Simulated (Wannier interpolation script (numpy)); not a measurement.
# Reading the Nernst effect of CrO₂ off its Hall curve

CrO₂ in the tetragonal space group P4₂/mnm; a = 4.421 Å and c = 2.917 Å. The sum runs over 75 × 75 × 100 k-points of a Wannier model, built from a PBE run with spin–orbit coupling in Quantum ESPRESSO on 3 × 3 × 4 points, with Fermi occupations at 300 K. The Hall and Nernst conductivities are counted along the magnetisation, which lies along the c axis.

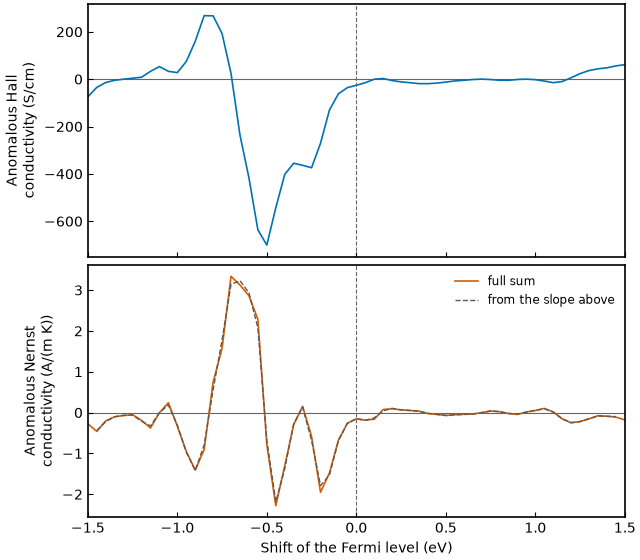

At the Fermi level the Hall conductivity is −26 S/cm and the Nernst conductivity −0.15 A/(m K). The dashed line is the Mott formula, α = −(π²/3)(k_B²T/e) dσ/dE, taken on the upper curve with its step of 0.05 eV. It gives −0.15 A/(m K) at zero shift, close to the full sum. The Nernst conductivity lies farthest from zero at −0.70 eV, with 3.34 A/(m K), where the Hall curve is steep. The shift moves the filling alone; the bands stay those of the pure crystal. The sum holds the intrinsic contribution only, without scattering.

Values given without a source come from calculations.

Wall times in the study that this comes from, which may hold more runs than are used here (PBE, spin-orbit, CrO2, 6 atoms, cutoff 966 eV), on shared hosts:

| program | run | k-mesh | hardware | wall time |
| --- | --- | --- | --- | --- |
| Quantum ESPRESSO's pw.x | SCF | 4×4×6 | 8 MPI ranks of Arm Neoverse V2 | 41 s |
| Quantum ESPRESSO's pw.x | states at fixed density | 3×3×4 | 8 MPI ranks of Arm Neoverse V2 | 57 s |
| Wannier interpolation script | sums over meshes up to 75×75×100 | 3×3×4 | 8 threads of Arm Neoverse V2 | 1.9 min |

Each time is that of one step. Some steps read the files of earlier runs, which need not all be listed here.
